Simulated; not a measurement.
# Vibrational modes of BaMn₂As₂

BaMn₂As₂, tetragonal, space group I4/mmm (No. 139); a = 3.784 Å and c = 13.025 Å. The arrows show how the atoms move in three of the vibrations at the zone centre; half a period later all arrows turn round. Modes computed with PBEsol+D3(BJ) by linear response (a plane-wave cutoff of 420 eV and 12 × 12 × 12 k-points), at the computed lattice constants.

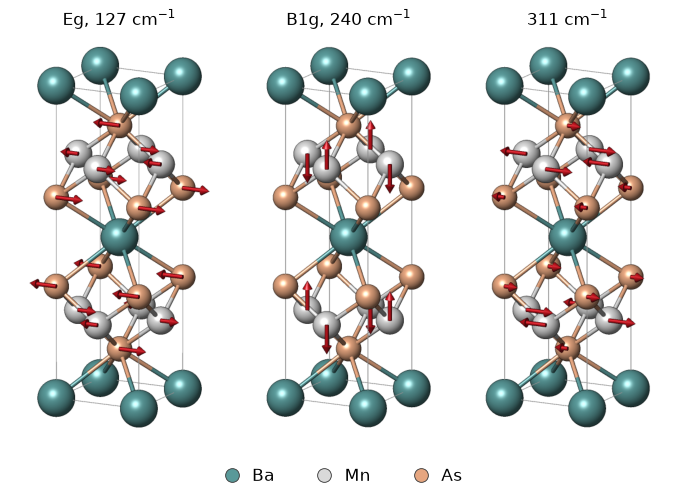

The Eg mode at 127 cm⁻¹ is twofold, so the motion can also point elsewhere; in it the Ba atom stays at rest and the Mn atoms and the As atoms move. The B1g mode at 240 cm⁻¹: the Ba atom and the As atoms stay at rest and the Mn atoms move. The mode at 311 cm⁻¹ is twofold, so the motion can also point elsewhere; in it the Ba atom stays at rest and the Mn atoms and the As atoms move.

The run is spin-polarised and ferromagnetic; other magnetic orders weren't compared here.

Run time: 18 s on 1 × NVIDIA GB200 with 16 threads of Arm Neoverse V2, shared host (DFPT phonons, PBEsol+D3(BJ), spin-polarised, BaMn2As2, 5 atoms, k-mesh 12×12×12, cutoff 420 eV).
